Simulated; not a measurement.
Run report: CaNi₂, single-point calculation (part 1 of 2)

The run: single-point calculation of CaNi₂ (Fd-3m, 6 atoms in the cell). Method and program: DFT LDA, scalar-relativistic, plane waves, PAW, spin-polarised.

The structure derives from a Materials Project entry. Figures and captions count atoms from 1; the log counts them from 0 in places.

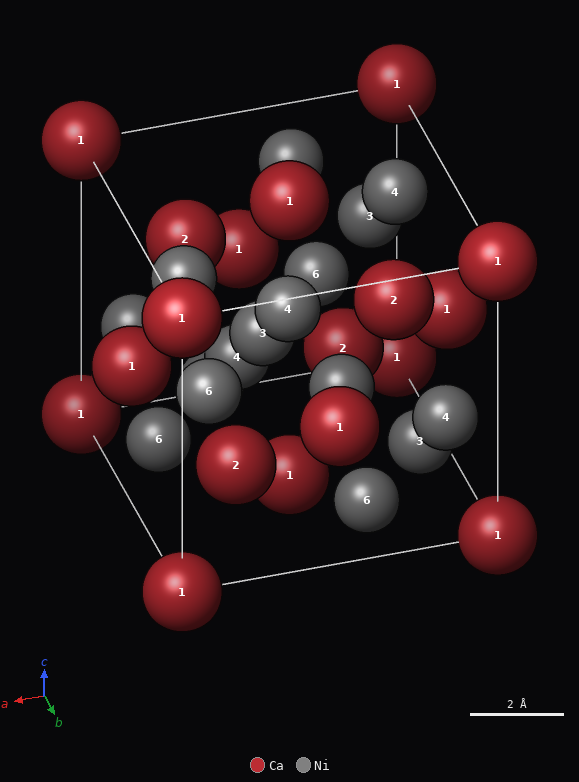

Figure 1. The structure (spheres-only view of the cell 4 times as large as that of the calculation, set on its symmetry axes, seen at an oblique angle; atoms are numbered from 1 in the order of the input).

## Input
```yaml
crystal:
  lattice:
    - [0.0, 3.5626648874, 3.5626648874]
    - [3.5626648874, 0.0, 3.5626648874]
    - [3.5626648874, 3.5626648874, 0.0]
  atoms:
    - { symbol: Ca, position: [0.0, 0.0, 0.0], spin: -0.01 }
    - { symbol: Ca, position: [0.25, 0.25, 0.25], spin: -0.01 }
    - { symbol: Ni, position: [0.625, 0.625, 0.625], spin: 0.08 }
    - { symbol: Ni, position: [0.125, 0.625, 0.625], spin: 0.08 }
    - { symbol: Ni, position: [0.625, 0.125, 0.625], spin: 0.08 }
    - { symbol: Ni, position: [0.625, 0.625, 0.125], spin: 0.08 }
magnetization:
  spin_polarized: true
basis:
  ecutwfc: 420
  fft_grid_basis: typed
kpoints:
  mp_grid: { grid: [8, 8, 8] }
hamiltonian:
  xc: lda
  pseudopotentials: { kind: paw }
scf:
  occupations: { method: gaussian, width: 0.05 }
output:
  forces: true
  stress: true
  eigenvalues: true
  bader: true
  write_density: true
  volumetric_format: npy
  populations: true
```

Hardware: 2 threads of Arm Neoverse N1, 98 GiB of memory available, shared host.

Command:
```bash
dft run input.yaml --threads 2 --pin off --max-ram 4096MiB --backend cpu --events-out ev --progress --plain --runs-dir out
```

## What the program printed
```
Engine: dft, aarch64-unknown-linux-gnu
Pseudopotentials: kind: paw
Pseudopotential: Ca, paw, valence charge 10, recommended cutoff 420 eV (normal), Ca.paw
Pseudopotential: Ni, paw, valence charge 18, recommended cutoff 420 eV (normal), Ni.paw
Functional definition: SPW92
  exchange = slater_x
  correlation = pw_c
Crystal: 6 atoms, lattice volume = 90.439 Å³
Basis set: ecut = 420 eV, 1807 PW (Γ)
Bands: 56, of which v1, the nominal top of the filled ones, is band 46 counted from 1 (45 counted from 0)
Symmetry: 48 space group operations
Space group: Fd-3m (ITA 227), of the structure as read, at distance tolerance 4.5e-5 Å
Magnetic group: BNS 227.128 (UNI 1630), of the structure as read, at distance tolerance 4.5e-5 Å
k-points: 29 of 512
Non-local potential: Ca, projectors of the file, l = 0: 3, l = 1: 2, l = 2: 2
Non-local potential: Ni, projectors of the file, l = 0: 3, l = 1: 2, l = 2: 3, l = 3: 1
PAW form: soft (Blöchl's): semilocal exchange-correlation on the pseudo side does not see the compensation charge
PAW frozen core: Ca, regenerated for the run's functional, and the local potential with it (the file was generated under x = pbe(κ = 0.804, μ = 0.2195149727645171), c = pbe(β = 0.06672455060314922))
PAW frozen core: Ni, regenerated for the run's functional, and the local potential with it (the file was generated under x = pbe(κ = 0.804, μ = 0.2195149727645171), c = pbe(β = 0.06672455060314922))
PAW one-centre angular grid: Ca, 110 points (default); XC on 64 Gauss nodes
PAW one-centre angular grid: Ni, 590 points (default); XC on 64 Gauss nodes
Initial density: superposition of atomic densities (chi_scale 0.1, normalization cell, long waves kept (reshape's long-wave potential 0.00 eV rms))
Starting moments: Σ|m| = 0.34 μB on 6 of 6 sites
Initial wavefunctions: pseudopotential atomic-orbital guess
Functional: x = slater, c = lda
SCF iter   1: F=—  HF=-26644.209490 eV  |F-HF|=—  |Δ(HF+E_count)|=         —  Δρ=1.12e-1 (↑1.03e-1 ↓1.12e-1)  dr2=3.28e1  dr2_m=2.07e-2  M=0.432 μB ∫|m|=0.504 μB  β_m=0.30  ethr=3.10e-3  ⟨swp⟩=8.0  Hψ=13994  notcnv=0  defer=9
Mixer restart at iter 1: flushing history
preconditioner: auto → Kerker (q_TF=auto, 2.736 Å⁻¹)  [metal: Δε(μ)=0.015 eV  Ē_g=8.499 eV  σ=0.050 eV  W_gap=0.17  n_scr=26 (ndim 8)  ℏωp=29.2 eV  f_vac=0.000  D(μ)=8.63/eV (n_scr^D=112)]
spin=Collinear: Kerker preconditioning applied to the charge; magnetization (m = ρ↑ − ρ↓) channel mixes plain (no charge-response kernel on spin).
SCF iter   2: F=—  HF=-26634.629071 eV  |F-HF|=—  |Δ(HF+E_count)|=    9.58e0  Δρ=3.09e-2 (↑3.09e-2 ↓2.13e-2)  dr2=9.08e-1  dr2_m=3.64e-2  M=0.540 μB ∫|m|=0.588 μB  β_m=0.27  ethr=3.10e-3  ⟨swp⟩=3.3  Hψ=7321  notcnv=0  defer=136
SCF iter   3: F=—  HF=-26636.038923 eV  |F-HF|=—  |Δ(HF+E_count)|=    1.41e0  Δρ=1.57e-2 (↑1.57e-2 ↓1.12e-2)  dr2=2.43e-1  dr2_m=1.87e-2  M=0.527 μB ∫|m|=0.576 μB  β_m=0.56  ethr=9.87e-4  ⟨swp⟩=2.1  Hψ=5408  notcnv=0  defer=149
SCF iter   4: F=—  HF=-26638.874954 eV  |F-HF|=—  |Δ(HF+E_count)|=    2.84e0  Δρ=2.64e-2 (↑2.34e-2 ↓2.64e-2)  dr2=1.69e0  dr2_m=2.91e-3  M=0.392 μB ∫|m|=0.469 μB  β_m=0.61  ethr=2.64e-4  ⟨swp⟩=3.0  Hψ=6435  notcnv=0  defer=149  recentre
SCF iter   5: F=—  HF=-26639.448002 eV  |F-HF|=—  |Δ(HF+E_count)|=   5.73e-1  Δρ=1.02e-2 (↑1.02e-2 ↓7.49e-3)  dr2=2.68e-1  dr2_m=2.26e-3  M=0.362 μB ∫|m|=0.434 μB  β_m=0.69  ethr=2.64e-4  ⟨swp⟩=2.9  Hψ=5254  notcnv=0  defer=149
SCF iter   6: F=—  HF=-26639.925058 eV  |F-HF|=—  |Δ(HF+E_count)|=   4.77e-1  Δρ=9.00e-3 (↑4.77e-3 ↓9.00e-3)  dr2=2.05e-1  dr2_m=4.49e-3  M=0.206 μB ∫|m|=0.275 μB  β_m=0.75  ethr=2.64e-4  ⟨swp⟩=2.6  Hψ=5331  notcnv=0  defer=142
SCF iter   7: F=—  HF=-26639.960293 eV  |F-HF|=—  |Δ(HF+E_count)|=   3.52e-2  Δρ=7.74e-3 (↑4.64e-3 ↓7.74e-3)  dr2=1.34e-1  dr2_m=2.12e-3  M=0.157 μB ∫|m|=0.210 μB  β_m=0.87  ethr=2.23e-4  ⟨swp⟩=2.0  Hψ=3667  notcnv=0  defer=142
SCF iter   8: F=—  HF=-26639.999272 eV  |F-HF|=—  |Δ(HF+E_count)|=   3.90e-2  Δρ=7.78e-4 (↑7.78e-4 ↓3.43e-4)  dr2=8.59e-4  dr2_m=5.69e-5  M=0.064 μB ∫|m|=0.086 μB  β_m=0.94  ethr=1.45e-4  ⟨swp⟩=2.8  Hψ=5052  notcnv=0  defer=142
SCF iter   9: F=—  HF=-26639.999718 eV  |F-HF|=—  |Δ(HF+E_count)|=   4.46e-4  Δρ=4.49e-4 (↑4.49e-4 ↓1.73e-4)  dr2=3.39e-4  dr2_m=1.88e-5  M=0.059 μB ∫|m|=0.076 μB  β_m=0.97  ethr=9.34e-7  ⟨swp⟩=2.1  Hψ=4810  notcnv=0  defer=128
SCF iter  10: F=—  HF=-26639.999802 eV  |F-HF|=—  |Δ(HF+E_count)|=   8.42e-5  Δρ=3.71e-4 (↑3.71e-4 ↓1.69e-4)  dr2=4.42e-5  dr2_m=5.86e-5  M=0.054 μB ∫|m|=0.070 μB  β_m=0.98  ethr=3.69e-7  ⟨swp⟩=2.0  Hψ=4070  notcnv=0  defer=128
SCF iter  11: F=—  HF=-26639.999811 eV  |F-HF|=—  |Δ(HF+E_count)|=   9.21e-6  Δρ=5.21e-4 (↑9.51e-5 ↓5.21e-4)  dr2=2.03e-4  dr2_m=4.35e-5  M=0.045 μB ∫|m|=0.058 μB  β_m=0.99  ethr=4.80e-8  ⟨swp⟩=2.2  Hψ=5776  notcnv=0  defer=128
SCF iter  12: F=—  HF=-26639.999803 eV  |F-HF|=—  |Δ(HF+E_count)|=   8.00e-6  Δρ=1.66e-4 (↑1.66e-4 ↓3.35e-5)  dr2=2.33e-5  dr2_m=7.14e-6  M=0.036 μB ∫|m|=0.046 μB  β_m=0.96  ethr=4.80e-8  ⟨swp⟩=2.1  Hψ=5560  notcnv=0  defer=128
SCF iter  13: F=—  HF=-26639.999803 eV  |F-HF|=—  |Δ(HF+E_count)|=   4.98e-7  Δρ=1.02e-4 (↑8.33e-5 ↓1.02e-4)  dr2=4.12e-7  dr2_m=7.03e-6  M=0.022 μB ∫|m|=0.029 μB  β_m=0.73  ethr=2.53e-8  ⟨swp⟩=1.6  Hψ=3885  notcnv=0  defer=128
SCF iter  14: F=—  HF=-26639.999803 eV  |F-HF|=—  |Δ(HF+E_count)|=   3.81e-7  Δρ=1.77e-5 (↑1.73e-5 ↓1.77e-5)  dr2=1.56e-7  dr2_m=1.89e-7  M=0.007 μB ∫|m|=0.009 μB  β_m=0.83  ethr=4.47e-10  ⟨swp⟩=2.9  Hψ=6228  notcnv=0  defer=128
SCF iter  15: F=—  HF=-26639.999803 eV  |F-HF|=—  |Δ(HF+E_count)|=   6.80e-8  Δρ=2.75e-6 (↑2.75e-6 ↓1.99e-6)  dr2=1.92e-8  dr2_m=1.87e-9  M=-0.001 μB ∫|m|=0.001 μB  β_m=0.91  ethr=1.70e-10  ⟨swp⟩=2.3  Hψ=5961  notcnv=0  defer=128
SCF iter  16: F=—  HF=-26639.999803 eV  |F-HF|=—  |Δ(HF+E_count)|=   1.79e-9  Δρ=2.44e-6 (↑2.44e-6 ↓1.85e-6)  dr2=1.47e-8  dr2_m=8.43e-11  M=-0.000 μB ∫|m|=0.000 μB  β_m=0.96  ethr=2.09e-11  ⟨swp⟩=2.0  Hψ=4444  notcnv=0  defer=128
SCF iter  17: F=-26639.999803 eV  HF=-26639.999803 eV  |F-HF|=2.58e-9  |Δ(HF+E_count)|=   1.92e-9  Δρ=1.07e-6 (↑8.72e-7 ↓1.07e-6)  dr2=2.67e-9  dr2_m=8.93e-12  M=0.000 μB ∫|m|=0.000 μB  ethr=1.60e-11  ⟨swp⟩=8.1  Hψ=11378  notcnv=0
SCF 1 converged in 17 iterations: F = -26639.999803 eV  dr2 = 2.67e-9
  greatest PAW one-centre occupation: 1.001 electrons in one spin orbital (limit 2), on the Ni atom at site 4 (counted from 0), in its partial waves of l = 1
Starting moments: Σ|m| = 8.02 μB on 6 of 6 sites
```

Time and hardware: the run behind this (6 atoms in its input) took 2.2 min (wall time) on 2 threads of Arm Neoverse N1. The machine was shared, and the program was a development build.
